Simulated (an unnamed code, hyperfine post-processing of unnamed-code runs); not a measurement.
# Fermi-contact shifts in LiCrP2O7, part 2 of 2

Wanted: contact shifts and dipolar anisotropies of 7Li, 31P and 17O in paramagnetic LiCrP2O7 at 330 K.

DFT, PBEsol+U, plane-wave PAW, default files, collinear spin, scalar-relativistic.

So far: The starting structure; The ferromagnetic state; One ion reversed at a time.

## Step 3: One ion reversed at a time (continued)

The parallel state has -17926.0044 eV at zero smearing. Each flip reverses one ion with all its periodic images. It gives an energy and, by half the change of the contact field, the share of that set of ions in each shift at 330 K (ppm; atoms of one site can get unlike shares):

```
atom reversed  energy (eV)  change (meV)          Li         P(1)         P(2)         O(1)         O(2)           O(3)        O(4)
          Cr1  -17926.0007           3.7  -3.8 / 144  1430 / 3980  1990 / 2390  -3270 / 266  -4610 / 5.1  -2980 / -2930  -5060 / 23
```

In mean-field theory Θ = ΔE (S + 1) / (6 S k_B): Θ = 12 K. Couplings between an ion and its own images are missing, but in this cell they lie beyond the nearest magnetic neighbours. Θ = 0 is used for the shifts.

## Step 4: The ladder of functionals

Spin transfer to the ligands hangs on how far the functional delocalises the open shell, so other levels show how much the fields depend on it.

Contact fields (T) with all moments parallel; times on 8 threads of Arm Neoverse V2, shared host.

```
              level  moment (μB)  time      Li  P(1)  P(2)    O(1)   O(2)   O(3)
PBEsol +U Cr 3.7 eV         6.00  29 s  0.0413  1.60  1.29  -0.884  -1.36  -1.74
   LDA +U Cr 4.5 eV         6.00  27 s  0.0437  1.47  1.09   -1.16  -1.64  -2.19
PBEsol +U Cr 4.5 eV         6.00  29 s  0.0396  1.51  1.19   -1.01  -1.49  -1.92
```

## Step 5: Shifts at temperature

The shift is δ = B · g μB (S + 1) / (3 k_B (T − Θ)) with g = 2; at 330 K and Θ = 0 K one tesla gives 3392 ppm. The anisotropy is a sum over point dipoles on the Cr ions, scaled alike; on atoms bound to Cr, spin in their own p shell adds an anisotropy that this leaves out.

```
site  nucleus  δ_iso (ppm)  with the calculated Θ  reduced anisotropy (ppm)  asymmetry
  Li      7Li          140                    145                       563       0.32
P(1)      31P         5410                   5620                       829       0.60
P(2)      31P         4380                   4540                      -722       0.57
O(1)      17O        -3000                  -3110                      2500       0.14
O(2)      17O        -4610                  -4780                      2410       0.09
O(3)      17O        -5910                  -6130                     -2160       0.55
O(4)      17O        -5030                  -5220                      2600       0.14
O(5)      17O        -3870                  -4020                      2520       0.17
O(6)      17O         1510                   1570                      -346       0.53
O(7)      17O          447                    464                      -373       0.74
```

The reduced anisotropy is δ_zz − δ_iso, with zz the principal value farthest from δ_iso. The Weiss constant adds its own doubt: exchange couplings from semilocal functionals with a U can miss even their sign, and a Θ lower by 100 K would lower every shift by 23 %.

7Li MAS at 7.05 T (116.7 MHz), 20 kHz, 330 K; contact and dipolar shift alone, no orbital or quadrupolar part; lines under 1.5 % of the strongest are left out. Lines of the NMR spectrum (strongest = 100):

```
position (ppm)      label  intensity
        -374.2      Li -3        4.7
        -202.8      Li -2         27
         -31.3      Li -1        100
         140.1  Li centre         66
         311.5      Li +1         36
         482.9      Li +2         39
         654.4      Li +3         12
         825.8      Li +4        3.7
```

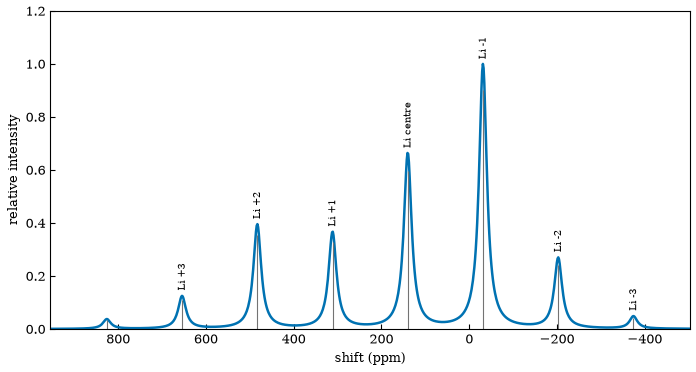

The NMR spectrum, broadened with Lorentzians of width 21 ppm; bars mark the lines.

31P MAS at 7.05 T (121.6 MHz), 20 kHz, 330 K; contact and dipolar shift alone, no orbital or quadrupolar part; lines under 1.5 % of the strongest are left out. Lines of the NMR spectrum (strongest = 100):

```
position (ppm)        label  intensity
        3555.7      P(2) -5        5.0
        3720.1      P(2) -4         16
        3884.6      P(2) -3         37
        4049.0      P(2) -2         52
        4213.5      P(2) -1         41
        4377.9  P(2) centre         63
        4542.3      P(2) +1        100
        4591.6      P(1) -5        3.5
        4706.8      P(2) +2         68
        4756.1      P(1) -4         14
        4871.2      P(2) +3         26
        4920.5      P(1) -3         36
        5035.7      P(2) +4        7.4
        5084.9      P(1) -2         72
        5249.4      P(1) -1         75
        5413.8  P(1) centre         61
        5578.3      P(1) +1         35
        5742.7      P(1) +2         39
        5907.2      P(1) +3         43
        6071.6      P(1) +4         23
        6236.0      P(1) +5         10
        6400.5      P(1) +6        2.8
```

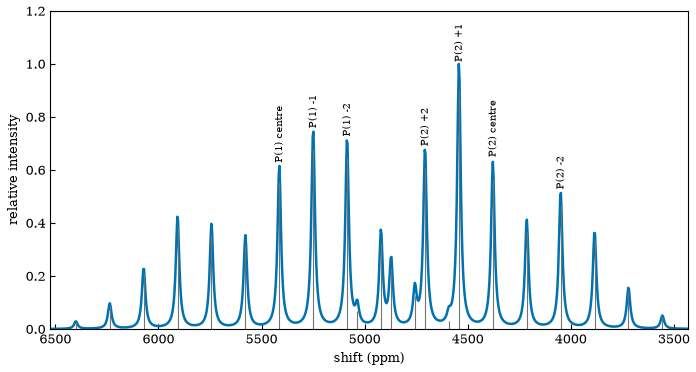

The NMR spectrum, broadened with Lorentzians of width 21 ppm; bars mark the lines.

## Step 6: Results

```yaml
spin_of_cr: 1.50
weiss_constant_mean_field_rough_not_used: 12 K
7li_contact_shift_at_330_k_theta_0_k: 140 ppm
31p_contact_shift_at_330_k_theta_0_k: 5410, 4380 ppm
17o_contact_shift_at_330_k_theta_0_k: -3000, -4610, -5910, -5030, -3870, 1510, 447 ppm
```

**Reading.** At 330 K the Cr moments shift 7Li on Li by 140 ppm, 31P on P(1) by 5410 ppm, 31P on P(2) by 4380 ppm, 17O on O(1) by -3000 ppm, 17O on O(2) by -4610 ppm and 17O on O(3) by -5910 ppm, scaled with a pure Curie law. No measured Weiss constant is at hand, and the one from single flips is too rough to scale with, so the shifts are given for a pure Curie law; each 30 K of Θ would move them by about 9 %. The calculated Θ of 12 K would multiply them by 1.04. Over the levels shown that keep the moment, the field at Li runs from 0.0396 T (PBEsol +U Cr 4.5 eV) to 0.0437 T (LDA +U Cr 4.5 eV). 1 further run of this session (trial settings, or flips that did not finish) is not shown. All this holds only well above the ordering temperature and the strongest exchange, neither of which is computed. The orbital (chemical) shift and the pseudocontact shift from g anisotropy are not included. For anions bound to the magnetic ion the point-dipole anisotropy lacks the spin in their own p orbitals, and their lines are broad and relax fast. The dipole sum is for a spherical crystallite; bulk susceptibility, which broadens real lines, and quadrupolar couplings are left out.

[Logs are printed without paths, hosts, clocks, repeated set-up lines and the standing remarks that a program may print on its own settings, such as how far it seeks lower states.]

[Hosts, paths, dates, database ids (printed as entryN), source tags and the programs' standing remarks are cut or masked in the printed files.]
